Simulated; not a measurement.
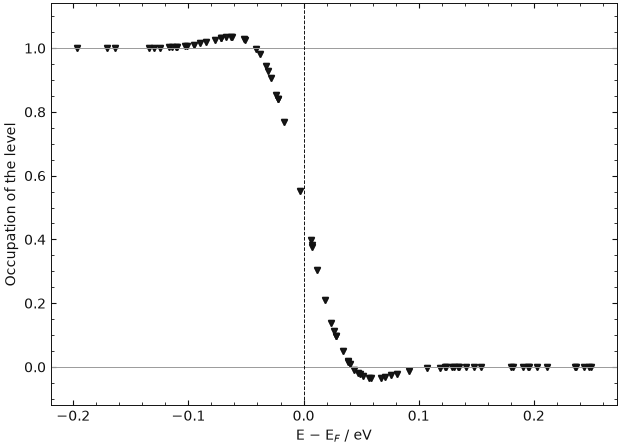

Occupations of the one-electron levels of the k mesh against their energy, from a run on Co₃Sn₂S₂, space group R-3m (No. 166), 14 atoms in the cell, with the program.

Q: Name the smearing function and its width.

A: Methfessel-Paxton smearing with a width of 0.05 eV. The occupations overshoot on both sides, up to 1.035 below the Fermi level and down to −0.035 above it; for the first-order scheme these extremes (±0.035) lie 1.22 widths, here 0.06 eV, from the Fermi level.

Run time: the run behind this (14 atoms in its input) took 29 min (wall time) on one thread of Arm Neoverse V1. The host was shared with other jobs. The program was a development build.
